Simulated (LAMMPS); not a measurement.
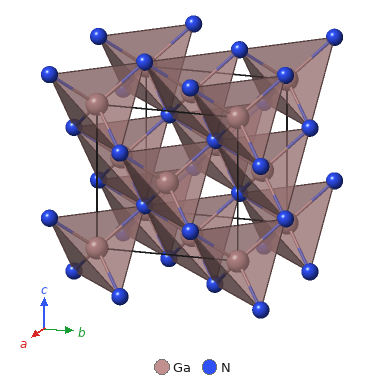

System: GaN, space group F-43m (No. 216). The picture shows the conventional cell.

The given structure:
```cif
data_structure
_symmetry_space_group_name_H-M 'P 1'
_symmetry_Int_Tables_number 1
_cell_length_a 3.1869
_cell_length_b 3.1869
_cell_length_c 3.1869
_cell_angle_alpha 60.000
_cell_angle_beta 60.000
_cell_angle_gamma 60.000
_cell_volume 22.89
loop_
_atom_site_label
_atom_site_type_symbol
_atom_site_fract_x
_atom_site_fract_y
_atom_site_fract_z
_atom_site_occupancy
Ga1 Ga 0.00000 0.00000 0.00000 1
N1 N 0.25000 0.25000 0.25000 1
```

Method: interatomic potential or force field; energies at scaled volumes of the given cell, shape and fractions fixed unless a setting frees them, counted from the fit's minimum, third-order Birch-Murnaghan fit (LAMMPS 22 Jul 2025 update 4).

- method: Tersoff
- potentials: GaN.tersoff

What does the calculation give for the energy and pressure against volume? The volume takes the values 10.76, 10.99, 11.21, 11.44, 11.67, 11.90, 12.13 Å³/atom.

A third-order Birch–Murnaghan fit gives V0 = 11.38 Å³/atom, B0 = 208 GPa and B′ = 4.6. The energy is 24.53 meV/atom at volume 10.76 Å³/atom and 28.56 meV/atom at 12.13 Å³/atom; the lowest computed point is at volume 11.44 Å³/atom (0.23 meV/atom), and no other minimum shows. The pressure falls from 13.31 GPa at volume 10.76 Å³/atom to −11.47 GPa at 12.13 Å³/atom, and changes sign near 11.38 Å³/atom.

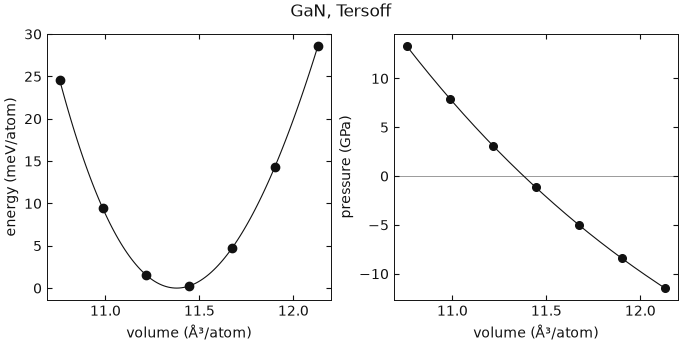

Run time: the LAMMPS run behind this needed 0.09 s on one thread of Arm Neoverse V1. The command was `lmp -in in.lammps -log none -nocite`. The host was shared with other jobs, which can slow a run.
